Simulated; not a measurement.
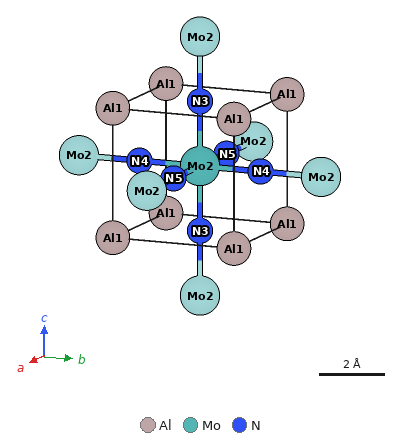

Fig. 1: The input geometry (ball-and-stick view of the cell of the calculation, seen slightly off an axis; neighbours outside the cell are drawn fainter; atoms are numbered from 1 in the order of the input).

**AlMoN3: geometry relaxation (part 1 of 3)**

AlMoN3 (5 atoms in the cell), computed with DFT PBE, scalar-relativistic, plane waves, PAW, spin-polarised.

The structure was made by a generator, so it may or may not be a known phase. Figures and captions count atoms from 1; the log counts them from 0 in places.

Input:
```yaml
crystal:
  lattice:
    - [4.07474988, 0.0, 0.0]
    - [0.0, 4.07474988, 0.0]
    - [0.0, 0.0, 4.07474988]
  atoms:
    - { symbol: Al, position: [0.0, 0.0, 0.0] }
    - { symbol: Mo, position: [0.5, 0.5, 0.5], spin: 1.0 }
    - { symbol: "N", position: [0.5, 0.5, 0.0] }
    - { symbol: "N", position: [0.5, 0.0, 0.5] }
    - { symbol: "N", position: [0.0, 0.5, 0.5] }
basis:
  ecutwfc: 420
kpoints:
  mp_grid: { grid: [4, 4, 4] }
hamiltonian:
  xc: pbe
scf:
  occupations: { method: gaussian, width: 0.1 }
  lower_state_search: "off"
output:
  forces: true
  stress: true
  eigenvalues: true
  populations: true
magnetization:
  spin_polarized: true
relax:
  adjacent_minimum: "off"
  f_tol: 0.04
  max_steps: 70
  cell: { stress_tol: 0.4 }
```

Run as:
```bash
dft run input.yaml --threads 1 --pin off --max-ram 2560MiB --backend cpu --events-out ev --progress --plain --runs-dir out
```

Output:
```
Engine: dft, x86_64-unknown-linux-gnu
Pseudopotentials: kind: paw
Pseudopotential: Al, paw, valence charge 3, recommended cutoff 420 eV (normal), Al.paw
Pseudopotential: Mo, paw, valence charge 14, recommended cutoff 420 eV (normal), Mo.paw
Pseudopotential: N, paw, valence charge 5, recommended cutoff 420 eV (normal), N.paw
Functional definition: PBE
  parameter kappa = 0.804
  parameter beta = 0.06672455060314922
  exchange = pbe_x(kappa = kappa, mu = beta*pi^2/3)
  correlation = pbe_c(beta = beta)
Crystal: 5 atoms, lattice volume = 67.655 Å³
Basis set: ecut = 420 eV, 1357 PW (Γ), exchange–correlation on 60×60×60 points (8 copies of the dense FFT grid, shifted against one another)
Bands: 22, of which v1, the nominal top of the filled ones, is band 16 counted from 1 (15 counted from 0)
Symmetry: 48 space group operations
Space group: Pm-3m (ITA 221), of the structure as read, at distance tolerance 4.1e-5 Å
Magnetic group: BNS 221.92 (UNI 1594), of the structure as read, at distance tolerance 4.1e-5 Å
k-points: 10 of 64
Non-local potential: Al, projectors of the file, l = 0: 2, l = 1: 2, l = 2: 1
Non-local potential: Mo, projectors of the file, l = 0: 3, l = 1: 2, l = 2: 2, l = 3: 1
Non-local potential: N, projectors of the file, l = 0: 2, l = 1: 2, l = 2: 1
PAW form: soft (Blöchl's): semilocal exchange-correlation on the pseudo side does not see the compensation charge
PAW one-centre angular grid: Al, 110 points (default); XC on 64 Gauss nodes
PAW one-centre angular grid: Mo, 590 points (default); XC on 64 Gauss nodes
PAW one-centre angular grid: N, 110 points (default); XC on 64 Gauss nodes
Initial density: superposition of atomic densities (chi_scale 0.1, normalization cell, long waves kept (reshape's long-wave potential 0.00 eV rms))
Starting moments: Σ|m| = 1 μB on 1 of 5 sites
Initial wavefunctions: pseudopotential atomic-orbital guess
Functional: x = pbe(κ = 0.804, μ = 0.2195149727645171), c = pbe(β = 0.06672455060314922)
SCF iter   1: F=—  HF=-6646.271622 eV  |F-HF|=—  |Δ(HF+E_count)|=         —  Δρ=9.63e-2 (↑9.63e-2 ↓7.71e-2)  dr2=2.60e1  dr2_m=3.89e-1  M=0.012 μB ∫|m|=0.193 μB  β_m=0.30  ethr=3.10e-3  ⟨swp⟩=4.9  Hψ=1756  notcnv=0
preconditioner: auto → Resta (q_TF=auto, 2.408 Å⁻¹)  ε∞=6.5  [insulator: Δε(μ)=0.285 eV  Ē_g=9.454 eV  σ=0.100 eV  W_gap=0.73  n_scr=18 (ndim 8)  ℏωp=22.1 eV  f_vac=0.000  D(μ)=1.30/eV (n_scr^D=6)  ε∞_Penn≈6.5]
spin=Collinear: Resta preconditioning applied to the charge; magnetization (m = ρ↑ − ρ↓) channel mixes plain (no charge-response kernel on spin).
SCF iter   2: F=—  HF=-6642.028363 eV  |F-HF|=—  |Δ(HF+E_count)|=    4.24e0  Δρ=3.24e-2 (↑2.94e-2 ↓3.24e-2)  dr2=1.22e0  dr2_m=1.68e-1  M=0.025 μB ∫|m|=0.264 μB  β_m=0.30  ethr=3.10e-3  ⟨swp⟩=3.1  Hψ=1045  notcnv=0  defer=32
preconditioner: auto → Kerker (q_TF=auto, 2.408 Å⁻¹)  [metal: Δε(μ)=0.102 eV  Ē_g=8.388 eV  σ=0.100 eV  W_gap=0.46  n_scr=18 (ndim 8)  ℏωp=22.1 eV  f_vac=0.000  D(μ)=2.56/eV (n_scr^D=18)]
spin=Collinear: Kerker preconditioning applied to the charge; magnetization (m = ρ↑ − ρ↓) channel mixes plain (no charge-response kernel on spin).
SCF iter   3: F=—  HF=-6641.918157 eV  |F-HF|=—  |Δ(HF+E_count)|=   1.10e-1  Δρ=2.29e-2 (↑2.23e-2 ↓2.29e-2)  dr2=7.14e-1  dr2_m=9.18e-2  M=0.004 μB ∫|m|=0.235 μB  β_m=0.30  ethr=3.10e-3  ⟨swp⟩=1.4  Hψ=519  notcnv=0  defer=27
SCF iter   4: F=—  HF=-6641.735827 eV  |F-HF|=—  |Δ(HF+E_count)|=   1.82e-1  Δρ=1.01e-2 (↑1.01e-2 ↓7.64e-3)  dr2=2.27e-2  dr2_m=3.87e-2  M=0.047 μB ∫|m|=0.279 μB  β_m=0.30  ethr=2.23e-3  ⟨swp⟩=2.4  Hψ=643  notcnv=0  defer=26
SCF iter   5: F=—  HF=-6641.741422 eV  |F-HF|=—  |Δ(HF+E_count)|=   5.59e-3  Δρ=7.09e-3 (↑6.79e-3 ↓7.09e-3)  dr2=1.00e-2  dr2_m=2.69e-2  M=-0.017 μB ∫|m|=0.239 μB  β_m=0.30  ethr=7.08e-5  ⟨swp⟩=1.9  Hψ=623  notcnv=0  defer=21
SCF iter   6: F=—  HF=-6641.745422 eV  |F-HF|=—  |Δ(HF+E_count)|=   4.00e-3  Δρ=5.38e-3 (↑5.38e-3 ↓4.59e-3)  dr2=4.93e-3  dr2_m=1.38e-2  M=-0.026 μB ∫|m|=0.245 μB  β_m=0.30  ethr=3.14e-5  ⟨swp⟩=2.2  Hψ=638  notcnv=0  defer=21
Mixer restart at iter 6: flushing history
spin-set hold released at iteration 6 (site moments contracting): the magnetisation degrees of freedom join the quasi-Newton model from the next iteration; the mixer history was flushed
SCF iter   7: F=—  HF=-6641.747899 eV  |F-HF|=—  |Δ(HF+E_count)|=   2.48e-3  Δρ=4.07e-3 (↑3.81e-3 ↓4.07e-3)  dr2=2.00e-3  dr2_m=8.97e-3  M=-0.057 μB ∫|m|=0.232 μB  β_m=0.65  ethr=1.54e-5  ⟨swp⟩=1.4  Hψ=439  notcnv=0  defer=21
SCF iter   8: F=—  HF=-6641.752262 eV  |F-HF|=—  |Δ(HF+E_count)|=   4.36e-3  Δρ=2.24e-3 (↑2.24e-3 ↓1.79e-3)  dr2=6.89e-3  dr2_m=1.28e-3  M=-0.092 μB ∫|m|=0.231 μB  β_m=0.70  ethr=6.25e-6  ⟨swp⟩=2.0  Hψ=655  notcnv=0  defer=21
SCF iter   9: F=—  HF=-6641.752587 eV  |F-HF|=—  |Δ(HF+E_count)|=   3.25e-4  Δρ=4.41e-4 (↑4.41e-4 ↓3.93e-4)  dr2=3.52e-5  dr2_m=1.01e-4  M=-0.145 μB ∫|m|=0.228 μB  β_m=0.85  ethr=6.25e-6  ⟨swp⟩=2.1  Hψ=639  notcnv=0  defer=21
SCF iter  10: F=—  HF=-6641.752694 eV  |F-HF|=—  |Δ(HF+E_count)|=   1.07e-4  Δρ=3.88e-4 (↑3.57e-4 ↓3.88e-4)  dr2=5.80e-6  dr2_m=8.47e-5  M=-0.162 μB ∫|m|=0.242 μB  β_m=0.93  ethr=1.10e-7  ⟨swp⟩=2.0  Hψ=715  notcnv=0  defer=20
SCF iter  11: F=—  HF=-6641.753813 eV  |F-HF|=—  |Δ(HF+E_count)|=   1.12e-3  Δρ=3.96e-4 (↑3.96e-4 ↓3.91e-4)  dr2=2.15e-6  dr2_m=9.50e-5  M=-0.188 μB ∫|m|=0.269 μB  β_m=0.93  ethr=1.81e-8  ⟨swp⟩=2.6  Hψ=770  notcnv=0  defer=20
SCF iter  12: F=—  HF=-6641.753918 eV  |F-HF|=—  |Δ(HF+E_count)|=   1.05e-4  Δρ=4.37e-4 (↑4.19e-4 ↓4.37e-4)  dr2=4.39e-6  dr2_m=1.12e-4  M=-0.205 μB ∫|m|=0.292 μB  β_m=0.40  ethr=6.72e-9  ⟨swp⟩=3.4  Hψ=954  notcnv=0  defer=20
SCF iter  13: F=—  HF=-6641.753649 eV  |F-HF|=—  |Δ(HF+E_count)|=   2.70e-4  Δρ=3.36e-4 (↑3.36e-4 ↓3.34e-4)  dr2=3.65e-6  dr2_m=6.79e-5  M=-0.161 μB ∫|m|=0.228 μB  β_m=0.44  ethr=6.72e-9  ⟨swp⟩=3.0  Hψ=990  notcnv=0  defer=20
SCF iter  14: F=—  HF=-6641.753403 eV  |F-HF|=—  |Δ(HF+E_count)|=   2.45e-4  Δρ=2.40e-4 (↑2.40e-4 ↓2.28e-4)  dr2=4.43e-6  dr2_m=3.21e-5  M=-0.104 μB ∫|m|=0.151 μB  β_m=0.99  ethr=6.72e-9  ⟨swp⟩=3.0  Hψ=1001  notcnv=0  defer=20
SCF iter  15: F=—  HF=-6641.753229 eV  |F-HF|=—  |Δ(HF+E_count)|=   1.75e-4  Δρ=1.75e-4 (↑1.75e-4 ↓1.34e-4)  dr2=2.69e-5  dr2_m=3.48e-6  M=-0.023 μB ∫|m|=0.036 μB  β_m=1.00  ethr=6.72e-9  ⟨swp⟩=3.1  Hψ=1015  notcnv=0  defer=20
SCF iter  16: F=—  HF=-6641.753233 eV  |F-HF|=—  |Δ(HF+E_count)|=   4.42e-6  Δρ=1.44e-4 (↑1.44e-4 ↓1.37e-4)  dr2=2.08e-5  dr2_m=4.28e-6  M=-0.029 μB ∫|m|=0.044 μB  β_m=1.00  ethr=6.72e-9  ⟨swp⟩=2.0  Hψ=666  notcnv=0  defer=20
SCF iter  17: F=—  HF=-6641.753226 eV  |F-HF|=—  |Δ(HF+E_count)|=   6.82e-6  Δρ=1.35e-4 (↑1.35e-4 ↓9.16e-5)  dr2=1.27e-5  dr2_m=2.65e-6  M=-0.023 μB ∫|m|=0.035 μB  β_m=1.00  ethr=6.72e-9  ⟨swp⟩=2.0  Hψ=672  notcnv=0  defer=20
SCF iter  18: F=—  HF=-6641.753215 eV  |F-HF|=—  |Δ(HF+E_count)|=   1.16e-5  Δρ=6.99e-5 (↑6.99e-5 ↓5.16e-5)  dr2=4.37e-6  dr2_m=5.78e-8  M=0.002 μB ∫|m|=0.003 μB  β_m=1.00  ethr=6.72e-9  ⟨swp⟩=3.0  Hψ=958  notcnv=0  defer=20
iter 19 did not close the SCF: its close was put off for a magnetic moment that had not settled (scf_convergence_deferred on its scf_iter line)
SCF iter  19: F=-6641.753214 eV  HF=-6641.753214 eV  |F-HF|=2.12e-8  |Δ(HF+E_count)|=   1.09e-6  Δρ=4.02e-6 (↑3.97e-6 ↓4.02e-6)  dr2=3.72e-8  dr2_m=4.27e-9  M=-0.001 μB ∫|m|=0.001 μB  β_m=1.00  ethr=3.13e-10  ⟨swp⟩=7.2  Hψ=1987  notcnv=0
iter 20 did not close the SCF: its close was put off for a magnetic moment that had not settled (scf_convergence_deferred on its scf_iter line)
SCF iter  20: F=-6641.753214 eV  HF=-6641.753214 eV  |F-HF|=9.73e-9  |Δ(HF+E_count)|=   4.38e-9  Δρ=4.56e-6 (↑4.56e-6 ↓3.74e-6)  dr2=1.97e-8  dr2_m=6.54e-10  M=-0.000 μB ∫|m|=0.000 μB  β_m=0.98  ethr=1.16e-10  ⟨swp⟩=2.0  Hψ=1494  notcnv=0
iter 21 did not close the SCF: its close was put off for a magnetic moment that had not settled (scf_convergence_deferred on its scf_iter line)
SCF iter  21: F=-6641.753214 eV  HF=-6641.753214 eV  |F-HF|=9.64e-11  |Δ(HF+E_count)|=   1.73e-9  Δρ=4.23e-7 (↑4.23e-7 ↓3.65e-7)  dr2=1.33e-10  dr2_m=7.17e-11  M=-0.000 μB ∫|m|=0.000 μB  β_m=0.99  ethr=6.17e-11  ⟨swp⟩=1.4  Hψ=1184  notcnv=0
SCF iter  22: F=-6641.753214 eV  HF=-6641.753214 eV  |F-HF|=2.09e-11  |Δ(HF+E_count)|=  1.66e-10  Δρ=1.64e-7 (↑1.64e-7 ↓1.12e-7)  dr2=8.49e-12  dr2_m=1.07e-11  M=-0.000 μB ∫|m|=0.000 μB  ethr=1.00e-12  ⟨swp⟩=1.0  Hψ=1187  notcnv=0
WARN: the starting moments were not kept: the SCF closed with an absolute magnetisation of 6.8e-5 μB, where they sum to 1 μB in size (1 site). That is at most 0.1 of that sum. Measured as dr2_m measures the in/out step, that magnetisation stands 8.8e-10 eV from none, at or under the dr2_threshold of 1.0e-7 eV: it is no larger than a step whose dr2_m would equal this threshold. The system may hold no moment; this SCF shows only that its start led to no more than that. To try another start: raise the starting moments (crystal.atoms[].spin, magnetization.per_species, magnetization.initial_magnetization, or on a non-collinear deck that types none of these the spinor_matrix: blocks that start its atoms; where the total moment is fixed, keep their sum and leave initial_magnetization as it is; typed ones take the place of any that the run laid by itself, positive ones on a crystal's lanthanoids without a Hubbard term where scf.initial_density.shell_occupations: [] is typed) or, if the notice of its spin-set hold's release reads "site moments contracting" or "site moments show no strong build", lengthen the hold (scf.mixing.spin_hold: { on: { confirm: 4 } }). Each may lead to a state that holds a moment. A second SCF, from the converged charge density, with the starting moments and any scf.initial_density.shell_occupations laid on it anew, would have followed, and was not run: the deck does not ask for one (magnetization.retry_lost_moments is false, the default). To let it run, set magnetization.retry_lost_moments: true and run the deck again, where that key's refused combinations let it; where memory then withholds it, that run's warning says so.
The SCF converged. Along the directions that its mixing steps explored, a Ritz value of the dielectric operator 1 − χ₀K read negative at each of the last 4 readings (its real part and the size of its imaginary part sum to between -0.089 and -0.086).
SCF 1 converged in 22 iterations: F = -6641.753214 eV  dr2 = 8.49e-12
  greatest PAW one-centre occupation: 0.998 electrons in one spin orbital (limit 2), on the Mo atom at site 1 (counted from 0), in its partial waves of l = 0
relax step   1: F+E_penalty+E_count = -6641.75321352 eV  Δ(F+E_penalty+E_count) = +0.000e0 eV  max|allowed force component| = 3.181e-29 eV/Å  Δτ_max = 0.0000 Å  P = -15.940 GPa  Ω = 67.655 Å³  (22 SCF iters, accepted)
Crystal: 5 atoms, lattice volume = 60.117 Å³
Basis set: ecut = 420 eV, 1189 PW (Γ), exchange–correlation on 60×60×60 points (8 copies of the dense FFT grid, shifted against one another)
Initial density: handed on by an earlier stage of this run
Starting moments: Σ|m| = 1 μB on 1 of 5 sites; this step starts from the density that it was given
Initial wavefunctions: those handed on with the density
SCF iter   1: F=—  HF=-6642.330801 eV  |F-HF|=—  |Δ(HF+E_count)|=         —  Δρ=2.27e-2 (↑2.26e-2 ↓2.27e-2)  dr2=1.52e0  dr2_m=6.21e-4  M=0.064 μB ∫|m|=0.076 μB  β_m=0.30  ethr=3.10e-3  ⟨swp⟩=8.4  Hψ=1979  notcnv=0
preconditioner: auto → Kerker (q_TF=auto, 2.456 Å⁻¹)  [metal: Δε(μ)=0.044 eV  Ē_g=9.124 eV  σ=0.100 eV  W_gap=0.23  n_scr=18 (ndim 8)  ℏωp=23.5 eV  f_vac=0.000  D(μ)=3.96/eV (n_scr^D=32)]
spin=Collinear: Kerker preconditioning applied to the charge; magnetization (m = ρ↑ − ρ↓) channel mixes plain (no charge-response kernel on spin).
SCF iter   2: F=—  HF=-6642.148521 eV  |F-HF|=—  |Δ(HF+E_count)|=   1.82e-1  Δρ=6.40e-3 (↑4.69e-3 ↓6.40e-3)  dr2=1.20e-1  dr2_m=1.36e-3  M=0.015 μB ∫|m|=0.027 μB  β_m=0.29  ethr=3.10e-3  ⟨swp⟩=2.0  Hψ=722  notcnv=0  defer=24
SCF iter   3: F=—  HF=-6642.135806 eV  |F-HF|=—  |Δ(HF+E_count)|=   1.27e-2  Δρ=4.01e-3 (↑3.03e-3 ↓4.01e-3)  dr2=4.93e-2  dr2_m=8.13e-4  M=0.011 μB ∫|m|=0.025 μB  β_m=0.56  ethr=3.74e-4  ⟨swp⟩=1.2  Hψ=419  notcnv=0  defer=26
SCF iter   4: F=—  HF=-6642.125604 eV  |F-HF|=—  |Δ(HF+E_count)|=   1.02e-2  Δρ=1.02e-3 (↑1.02e-3 ↓9.43e-4)  dr2=2.80e-3  dr2_m=4.35e-5  M=-0.006 μB ∫|m|=0.016 μB  β_m=0.73  ethr=1.54e-4  ⟨swp⟩=2.6  Hψ=668  notcnv=0  defer=26
SCF iter   5: F=—  HF=-6642.125167 eV  |F-HF|=—  |Δ(HF+E_count)|=   4.37e-4  Δρ=2.81e-4 (↑2.37e-4 ↓2.81e-4)  dr2=1.89e-4  dr2_m=5.44e-6  M=-0.015 μB ∫|m|=0.019 μB  β_m=0.74  ethr=8.74e-6  ⟨swp⟩=1.6  Hψ=521  notcnv=0  defer=25
SCF iter   6: F=—  HF=-6642.125149 eV  |F-HF|=—  |Δ(HF+E_count)|=   1.84e-5  Δρ=1.71e-4 (↑1.71e-4 ↓1.65e-4)  dr2=1.01e-5  dr2_m=9.23e-6  M=-0.021 μB ∫|m|=0.024 μB  β_m=0.87  ethr=5.91e-7  ⟨swp⟩=2.4  Hψ=567  notcnv=0  defer=25
SCF iter   7: F=—  HF=-6642.125176 eV  |F-HF|=—  |Δ(HF+E_count)|=   2.70e-5  Δρ=2.32e-4 (↑2.32e-4 ↓1.92e-4)  dr2=4.44e-6  dr2_m=2.36e-5  M=-0.034 μB ∫|m|=0.040 μB  β_m=0.87  ethr=3.16e-8  ⟨swp⟩=2.0  Hψ=743  notcnv=0  defer=25
SCF iter   8: F=—  HF=-6642.125170 eV  |F-HF|=—  |Δ(HF+E_count)|=   6.36e-6  Δρ=1.85e-4 (↑1.85e-4 ↓1.43e-4)  dr2=3.10e-6  dr2_m=1.45e-5  M=-0.026 μB ∫|m|=0.031 μB  β_m=0.94  ethr=1.39e-8  ⟨swp⟩=2.0  Hψ=648  notcnv=0  defer=25
SCF iter   9: F=—  HF=-6642.125142 eV  |F-HF|=—  |Δ(HF+E_count)|=   2.72e-5  Δρ=4.44e-5 (↑4.44e-5 ↓2.47e-5)  dr2=6.13e-7  dr2_m=5.89e-7  M=-0.005 μB ∫|m|=0.006 μB  β_m=0.97  ethr=9.68e-9  ⟨swp⟩=3.0  Hψ=822  notcnv=0  defer=25
SCF iter  10: F=—  HF=-6642.125141 eV  |F-HF|=—  |Δ(HF+E_count)|=   8.87e-7  Δρ=3.80e-6 (↑3.06e-6 ↓3.80e-6)  dr2=6.61e-9  dr2_m=5.08e-9  M=-0.000 μB ∫|m|=0.000 μB  β_m=0.98  ethr=1.91e-9  ⟨swp⟩=2.0  Hψ=657  notcnv=0  defer=25
iter 11 did not close the SCF: its close was put off for a magnetic moment that had not settled (scf_convergence_deferred on its scf_iter line)
SCF iter  11: F=-6642.125141 eV  HF=-6642.125141 eV  |F-HF|=7.04e-10  |Δ(HF+E_count)|=   1.15e-9  Δρ=1.19e-6 (↑1.19e-6 ↓8.71e-7)  dr2=1.92e-9  dr2_m=1.87e-10  M=-0.000 μB ∫|m|=0.000 μB  β_m=0.99  ethr=1.00e-11  ⟨swp⟩=8.1  Hψ=1822  notcnv=0
iter 12 did not close the SCF: its close was put off for a magnetic moment that had not settled (scf_convergence_deferred on its scf_iter line)
SCF iter  12: F=-6642.125141 eV  HF=-6642.125141 eV  |F-HF|=4.00e-11  |Δ(HF+E_count)|=  4.32e-10  Δρ=3.42e-7 (↑3.42e-7 ↓2.93e-7)  dr2=5.16e-11  dr2_m=4.08e-11  M=0.000 μB ∫|m|=0.000 μB  β_m=1.00  ethr=6.01e-12  ⟨swp⟩=2.0  Hψ=1403  notcnv=0
SCF iter  13: F=-6642.125141 eV  HF=-6642.125141 eV  |F-HF|=0.00e0  |Δ(HF+E_count)|=  2.73e-12  Δρ=6.54e-8 (↑6.54e-8 ↓4.32e-8)  dr2=1.08e-12  dr2_m=1.37e-12  M=-0.000 μB ∫|m|=0.000 μB  ethr=1.00e-12  ⟨swp⟩=1.2  Hψ=1123  notcnv=0
the starting moments were not kept: the SCF closed with an absolute magnetisation of 2.9e-6 μB, where they sum to 1 μB in size (1 site). That is at most 0.1 of that sum. Measured as dr2_m measures the in/out step, that magnetisation stands 1.8e-12 eV from none, at or under the dr2_threshold of 3.2e-9 eV: it is no larger than a step whose dr2_m would equal this threshold.
The SCF converged. Along the directions that its mixing steps explored, a Ritz value of the dielectric operator 1 − χ₀K read negative at each of the last 4 readings (its real part and the size of its imaginary part sum to between -0.34 and -0.34).
SCF 2 converged in 13 iterations: F = -6642.125141 eV  dr2 = 1.08e-12
relax step   2: F+E_penalty+E_count = -6642.12514147 eV  Δ(F+E_penalty+E_count) = -3.719e-1 eV  max|allowed force component| = 8.086e-30 eV/Å  Δτ_max = 0.0000 Å  P = +3.051 GPa  Ω = 60.117 Å³  energy of the carried Pulay correction = +1.952e-2 eV  (13 SCF iters, accepted)
Crystal: 5 atoms, lattice volume = 61.213 Å³
Basis set: ecut = 420 eV, 1213 PW (Γ), exchange–correlation on 60×60×60 points (8 copies of the dense FFT grid, shifted against one another)
iter 1 solved again at ethr=5.62e-5 eV; its pass at ethr=3.10e-3 eV (dr2=1.80e-2 eV) is discarded
```

The PBE cell relaxation behind this (5 atoms in its input) took 19 s of wall time on one thread of Intel Xeon at 2.7 GHz, with a peak memory of 0.36 GiB. The host was shared, and the program was a development build.
